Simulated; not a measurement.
# GaN (P6_3mc): Ga_N, q = 0, part 2 of 2

Wanted: the geometry of Ga_N at charge 0 in GaN (P6_3mc), and the states that it brings. We take a cell of 72 host atoms with 1 N taken out and 1 Ga put in.

Plane-wave PAW DFT, r2SCAN and PBEsol; relaxation and single points of a defect supercell.

So far: The starting structure; Geometry, r2SCAN.

## (3) Levels and charges at this geometry

Level of this step: plane-wave PAW DFT, r2SCAN; single point of a neutral defect supercell on the structure relaxed with r2SCAN; PAW set soft_1.

Defect states can disperse in a cell of this size, so the energy is taken again at a 2×2×2 shifted mesh, on the relaxed structure. This run also reports how far each state near the gap is spread.

The sampling is now a 2×2×2 shifted mesh.

q0.point/input.yaml reads:

```yaml
crystal:
  checkpoint: "../q0.relax.run"
  host: checkpoint
basis:
  ecutwfc: 500
  xc_grid: 2
hamiltonian:
  xc: r2scan
  pseudopotentials: { kind: paw, paw: { folder: soft_1 } }
kpoints:
  mp_grid: { grid: [2, 2, 2], shift: [0.5, 0.5, 0.5] }
scf:
  occupations: { method: fermi_dirac, width: 0.01 }
  max_iter: 80
output:
  forces: true
  eigenvalues: true
  charged_corrections:
    epsilon: [5.83, 5.83, 6.02]
    static_epsilon: [10.1, 10.1, 11.19]
    defect_position: [0.555556, 0.444444, 0.437947]
  eigenstates: { localisation: true }
  populations: true
  band_densities: [{ bands: [v1, v1] }, { bands: [c1, c1] }]
  write_density: true
  write_potential: true
  volumetric_format: npy
checkpoint:
  read: "../q0.relax.run"
  write: "../q0.point.run"
  compress: false
  write_wavefunctions: false
  write_every: 100000
```

On the command line:

```console
$ dft run input.yaml --threads 4 --pin off --max-ram 15073MiB --backend cpu --events-out ev --progress --plain --runs-dir out
```

Numbers of over 12 decimals in the logs are rounded to 6 here.

Output:

```text
[...]
crystal.checkpoint: the structure is that of <dir>, a `relax` run, at its step 8: its result, under r2scan at a charge of 0 e; 72 atoms read, 0 with a starting moment; crystal.structure_sha256 for this input is
[...]
Crystal: 72 atoms, lattice volume = 818.845 Å³
Basis set: ecut = 500 eV, 20899 PW (Γ), exchange–correlation on 144×144×160 points (8 copies of the dense FFT grid, shifted against one another)
Bands: 400, of which v1, the nominal top of the filled ones, is band 328 counted from 1 (327 counted from 0)
Symmetry: 1 space group operations
[...]
k-points: 4 of 8 (time reversal used)
[...]
Stability of the state it starts from, as read at its close in the unpolarized treatment: not read negative (Ritz values of 1 − χ₀K, real part plus size of imaginary part, from 1.0 to 1.2, by its mixing steps under no symmetry)
[...]
SCF iter   8: F=-153747.791615 eV  HF=-153747.791615 eV  |F-HF|=3.03e-9  |Δ(HF+E_count)|=   5.45e-8  Δρ=2.68e-6  dr2=4.11e-8  dr2_τ=3.73e-9  ethr=1.52e-11  ⟨swp⟩=7.0  Hψ=9354  notcnv=0
SCF 1 converged in 8 iterations: F = -153747.791615 eV  dr2 = 4.11e-8
[...]
SCF converged after 8 iterations
Free energy (F): -153747.791615 eV
[...]
Internal energy: -153747.790829 eV  (E = F + TS)
E sigma→0 (E₀):  -153747.791222 eV
Entropy (-TS):   -0.000786 eV (-0.011 meV/atom)
Fermi energy:    11.487374 eV
[...]
--- Forces (eV/Å), atoms counted from 1 ---
  atom   1  Ga    -0.02019925    -0.02411554    -0.00080110
  atom   2  Ga     0.00081016    -0.00766816    -0.00554581
  [... 23 atoms left out ...]
  atom  26  Ga     0.01650804     0.00231406    -0.01338373
  atom  27  N      0.04169283    -0.03253758    -0.01565906
  [... 5 atoms left out ...]
  atom  33  Ga    -0.01832403     0.00387284    -0.03390285
  atom  34  Ga    -0.01103254     0.01493573    -0.01071881
  atom  35  Ga     0.05660755    -0.02321872     0.03663006
  atom  36  N      0.00545773    -0.00714478    -0.00767542
  atom  37  Ga     0.00141987    -0.00196044     0.00732541
  [... 5 atoms left out ...]
  atom  43  N     -0.00403489    -0.01391564     0.00528046
  [... 14 atoms left out ...]
  atom  58  Ga    -0.01583050    -0.03700436    -0.01921624
  atom  59  N      0.03835531    -0.00503182     0.00645008
  [... 13 atoms left out ...]
  max |Σ_I F_I| component: 7.10e-3 eV/Å
--- Band table (eV) ---
[...]
[... further k-points left out ...]
--- Löwdin populations: 72 sites ---
  site symbol       q [e]
     0     Ga     12.1284
     1     Ga     12.1295
  [... 23 atoms left out ...]
    25     Ga     12.3452
    26      N      5.7930
  [... 5 atoms left out ...]
    32     Ga     12.3491
    33     Ga     12.3030
    34     Ga     13.3334
    35      N      5.7967
    36     Ga     12.1268
  [... 5 atoms left out ...]
    42      N      5.7944
  [... 14 atoms left out ...]
    57     Ga     12.3504
    58      N      5.7938
  [... 13 atoms left out ...]
  spilling = 0.001722 (of n_electrons = 656.000000)
--- Band densities, each state counted as filled ---
  window                                       electrons  max residual (eV)  cut levels
  bands: [v1, v1]                               2.000000             3.0e-9           0
  bands: [c1, c1]                               2.000000             1.8e-4           0
```

It took 2.9 min on 4 threads of Arm Neoverse V2, shared host; peak memory 7.2 GiB.

Under r2SCAN at a 2×2×2 shifted mesh the largest force component on this structure is 0.06 eV/Å.

From eigenstates.tsv, first k-point; energies on the run's zero. The participation number counts the atoms that a state is spread over, of 72; bands count from 0.

| spin | band | energy (eV) | occupation | participation | largest share on | share |
| --- | --- | --- | --- | --- | --- | --- |
| both | 322 | 8.964 | 2.00 | 41.5 | N44 | 0.04 |
| both | 323 | 9.014 | 2.00 | 40.0 | N63 | 0.05 |
| both | 324 | 9.197 | 2.00 | 43.3 | N20 | 0.04 |
| both | 325 | 9.255 | 2.00 | 41.7 | N52 | 0.04 |
| both | 326 | 10.852 | 2.00 | 9.0 | Ga35 | 0.28 |
| both | 327 | 11.003 | 2.00 | 9.5 | Ga35 | 0.27 |
| both | 328 | 11.624 | 0.00 | 8.2 | Ga35 | 0.30 |
| both | 329 | 13.567 | 0.00 | 68.5 | N19 | 0.02 |
| both | 330 | 14.278 | 0.00 | 54.6 | Ga26 | 0.04 |
| both | 331 | 14.301 | 0.00 | 56.9 | Ga34 | 0.04 |
| both | 332 | 14.533 | 0.00 | 67.3 | Ga58 | 0.03 |

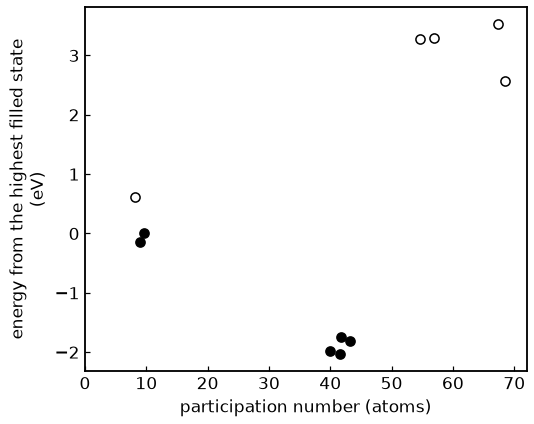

States next to the filling edge at the first k-point: energy against spread. Filled marks are occupied, open marks empty.

Under r2SCAN at the first k-point of a 2×2×2 shifted mesh, the highest filled state is spread over 10 of 72 atoms, and the lowest empty one, 0.62 eV above it, is spread over 8 of 72 atoms.

Löwdin populations of the atoms near the centre, and their excess over far atoms of the same element, which can also hold differences between inequivalent host sites (the log counts sites from 0):

| atom | distance from the centre (Å) | electrons | excess |
| --- | --- | --- | --- |
| Ga35 | 0.12 | 13.333 | 1.185 |
| Ga26 | 2.18 | 12.345 | 0.196 |
| Ga58 | 2.18 | 12.350 | 0.202 |
| Ga34 | 2.24 | 12.303 | 0.154 |
| Ga33 | 2.32 | 12.349 | 0.200 |
| N27 | 3.17 | 5.793 | -0.029 |
| N59 | 3.18 | 5.794 | -0.028 |
| Ga37 | 3.18 | 12.127 | -0.022 |

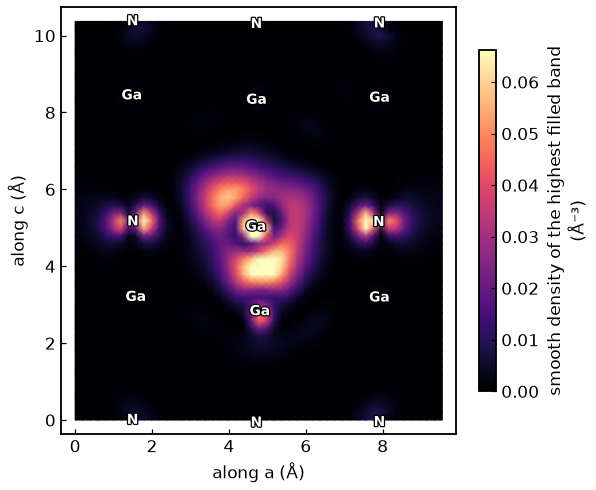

Smooth density of the highest filled band in the ac plane at fractional y = 0.444, through the centre, with atoms of Ga and N within 0.45 Å of it.

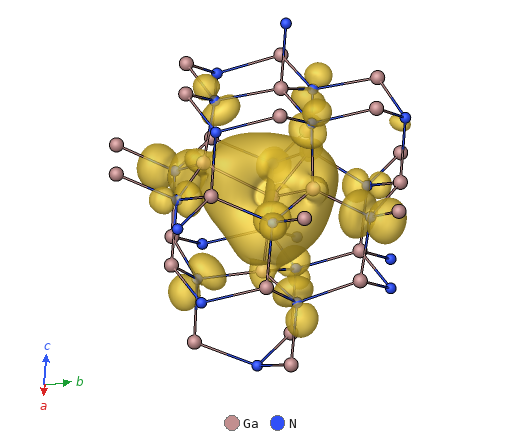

Surface of smooth density of the highest filled band = 0.013 Å⁻³, which holds about 70 % of the integral of its size. Atoms within 5.5 Å of the centre are drawn.

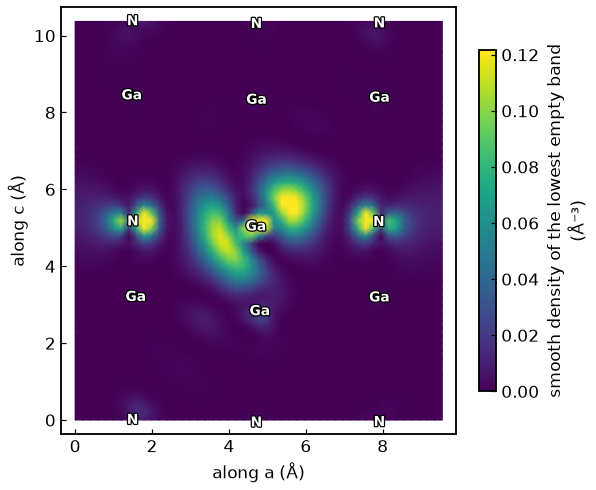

Smooth density of the lowest empty band in the ac plane at fractional y = 0.444, through the centre, with atoms of Ga and N within 0.45 Å of it.

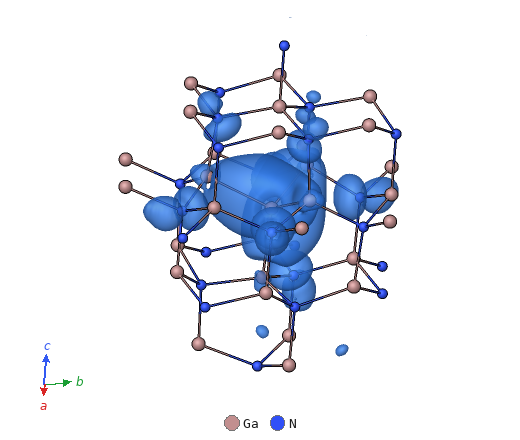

Surface of smooth density of the lowest empty band = 0.013 Å⁻³, which holds about 70 % of the integral of its size. Atoms within 5.5 Å of the centre are drawn.

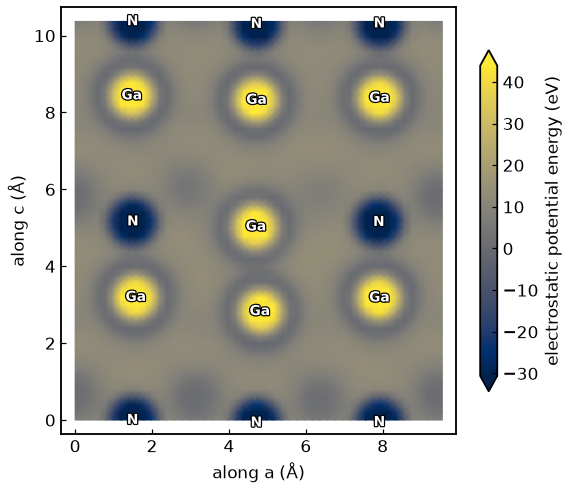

Electrostatic potential energy in the ac plane at fractional y = 0.444, through the centre, with atoms of Ga and N within 0.45 Å of it. With pseudopotentials it is smooth inside the atoms' cores, unlike the true potential.

## (4) Single point, PBEsol

PBEsol on the same structure is run to see how far the result rests on the functional, though not on the errors that semilocal functionals share.

q0.pbesol/input.yaml reads:

```yaml
crystal:
  checkpoint: "../q0.relax.run"
  host: checkpoint
basis:
  ecutwfc: 420
  xc_grid: 2
hamiltonian:
  xc: pbesol
  pseudopotentials: { kind: paw, paw: { folder: soft_1 }, xc_functional: pbe }
kpoints:
  mp_grid: { grid: [2, 2, 2], shift: [0.5, 0.5, 0.5] }
scf:
  occupations: { method: fermi_dirac, width: 0.01 }
  max_iter: 80
output:
  forces: true
  eigenvalues: true
  charged_corrections:
    epsilon: [5.83, 5.83, 6.02]
    static_epsilon: [10.1, 10.1, 11.19]
    defect_position: [0.555556, 0.444444, 0.437947]
checkpoint:
  write: "../q0.pbesol.run"
  compress: false
  write_wavefunctions: false
  write_every: 100000
```

Output:

```text
[...]
Crystal: 72 atoms, lattice volume = 818.845 Å³
Basis set: ecut = 420 eV, 15995 PW (Γ), exchange–correlation on 128×128×144 points (8 copies of the dense FFT grid, shifted against one another)
Bands: 400, of which v1, the nominal top of the filled ones, is band 328 counted from 1 (327 counted from 0)
Symmetry: 1 space group operations
[...]
k-points: 4 of 8 (time reversal used)
[...]
SCF iter   1: F=—  HF=-151802.240172 eV  |F-HF|=—  |Δ(HF+E_count)|=         —  Δρ=1.01e-1  dr2=7.82e1  ethr=3.10e-3  ⟨swp⟩=6.0  Hψ=5436  notcnv=0
[...]
SCF iter   5: F=—  HF=-151780.136406 eV  |F-HF|=—  |Δ(HF+E_count)|=   9.32e-2  Δρ=1.88e-3  dr2=2.69e-2  ethr=3.42e-5  ⟨swp⟩=2.8  Hψ=2582  notcnv=0  defer=184
[...]
E sigma→0 (E₀):  -151780.139203 eV
Entropy (-TS):   -0.009028 eV (-0.125 meV/atom)
Fermi energy:    11.425109 eV
[...]
--- Forces (eV/Å), atoms counted from 1 ---
  atom   1  Ga    -0.02000774     0.00294075    -0.07761302
  atom   2  Ga    -0.07928770     0.07972489     0.03107295
  [... 23 atoms left out ...]
  atom  26  Ga     0.29297870    -0.09869243     0.18404257
  atom  27  N      0.00515788    -0.02270708    -0.04481937
  [... 5 atoms left out ...]
  atom  33  Ga    -0.11060731     0.06105287    -0.08144375
  atom  34  Ga    -0.03183827     0.02873590    -0.15379813
  atom  35  Ga    -0.05950747     0.03815343    -0.04278230
  atom  36  N     -0.02477466     0.00939407    -0.11100208
  atom  37  Ga    -0.00223108    -0.00217347    -0.04204689
  [... 5 atoms left out ...]
  atom  43  N      0.02042284     0.06023993    -0.00592052
  [... 14 atoms left out ...]
  atom  58  Ga     0.21935599    -0.21800884     0.17878912
  atom  59  N      0.00644738     0.02132724    -0.02338179
  [... 13 atoms left out ...]
  max |Σ_I F_I| component: 2.30e-5 eV/Å
--- Band table (eV) ---
[...]
[... further k-points left out ...]
[key lines of the parts left out:]
SCF converged after 13 iterations
Free energy (F): -151780.143717 eV
```

The job ended after 2.2 min (4 threads; peak memory 5.7 GiB; 8.6 min of CPU time).

Under PBEsol at a 2×2×2 shifted mesh the largest force component on this structure is 0.29 eV/Å, so it isn't at rest in these settings. Filled and empty levels lie 0.01 eV apart.

From the caveats of place-levels on the r2SCAN run of this state at a 2×2×2 shifted mesh, each cut to its opening words:

- charge 0: its displacements don't fall off away from the defect: farther atoms stand 0.036 Å off the host's places

## (5) Outcome

| Item | Value |
| --- | --- |
| charge | 0 |
| total moment | none, the run has no spin polarisation |
| energy over the lowest state of this charge, uncorrected | 0.28 eV |
| energy gained in the first finished relaxation of this state as set up | 6.66 eV, from the randomly displaced start |
| largest displacement from the ideal sites (r2SCAN) | 0.39 Å |
| neighbours of Ga35 (r2SCAN) | Ga 2.21, Ga 2.23, Ga 2.24, Ga 2.26, N 3.09, N 3.17, N 3.18, N 3.20, N 3.20 Å |
| move of Ga35 off its site | 0.12 Å |
| highest filled state at the first k-point | spread over 10 of 72 atoms |
| lowest empty state at the first k-point | 0.62 eV above it, spread over 8 of 72 atoms |

In words: At charge 0 the cell relaxes by 6.66 eV from its start (a figure that depends in part on that start) in its first finished relaxation; after the last one (r2SCAN) atoms stand up to 0.39 Å from the ideal sites; at the first k-point the highest filled state is spread over 10 of 72 atoms and the lowest empty one lies 0.62 eV above it. place-levels (r2SCAN) holds charge 0 at 2 μB (lowest) and 0 μB (0.28 eV over the lowest), and puts (+1/0) at 1.37 eV and (0/−1) at 2.18 eV above the valence top, with a gap of 2.35 eV. Another run of this charge, with another spin or start, lies 0.28 eV lower under r2SCAN at a 2×2×2 shifted mesh, so this is not the ground state. The energy fell by 6.660 eV from the randomly displaced start; against the sites as typed, Ga33 ends farthest off, by 0.39 Å. Limits: r2SCAN makes the gap too small and tends to spread out bound carriers.

[Logs are printed without paths, hosts, clocks, repeated set-up lines and the standing remarks that a program may print on its own settings, such as how far it seeks lower states.]

[Hosts, paths, dates, database ids (printed as entryN), source tags and the programs' standing remarks are cut or masked in the printed files.]

[A defect's name tells the site on which it was built; relaxed atoms can leave that site.]

[For some hosts the program warned that the k-mesh of the response run may be too coarse for force constants and the static dielectric constant; such warnings are not shown here.]
